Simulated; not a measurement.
# Relaxation around Ti on the Si site in SiO₂

Ti on the Si site in SiO₂, a crystal with space group P3₁21: charge state −1, in a supercell of 72 atoms whose total spin moment was set to 1 μB. The atoms were relaxed with PBE.

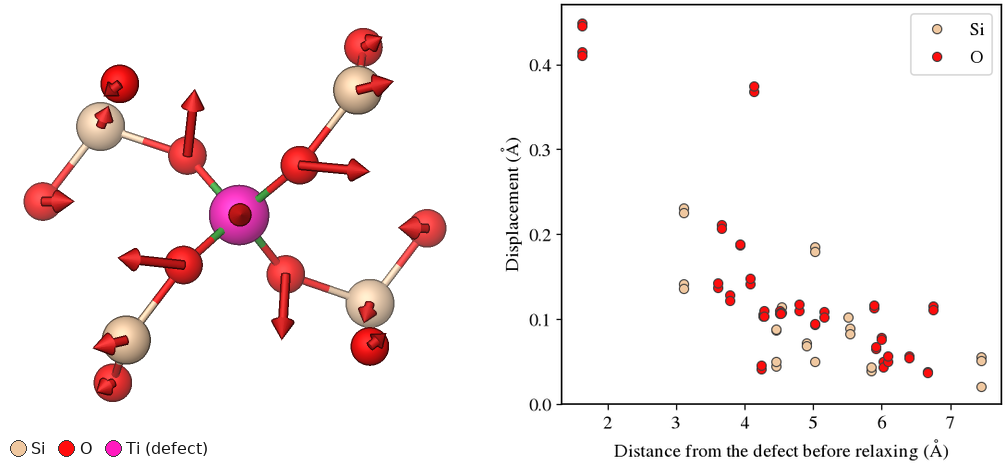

Left: the surroundings of the defect before relaxing, with arrows 3 times as long as the displacements. Right: how far each other atom moves.

The nearest neighbours of the Ti atom are four O. Their distance from it grows from 1.63 to 1.89 Å on average. Most of their motion is sideways. Ti itself leaves the site's centre by 0.20 Å. The largest displacement of another atom is 0.45 Å; beyond 5.0 Å, half the shortest distance between a defect and its periodic image, no atom moves by more than 0.12 Å.

Run time: 6.3 min on 4 threads of Arm Neoverse N1, shared host (relaxation of atoms, PBE, spin-polarised, TiSi23O48, 72 atoms, charge -1, k-mesh 1×1×1, cutoff 420 eV).
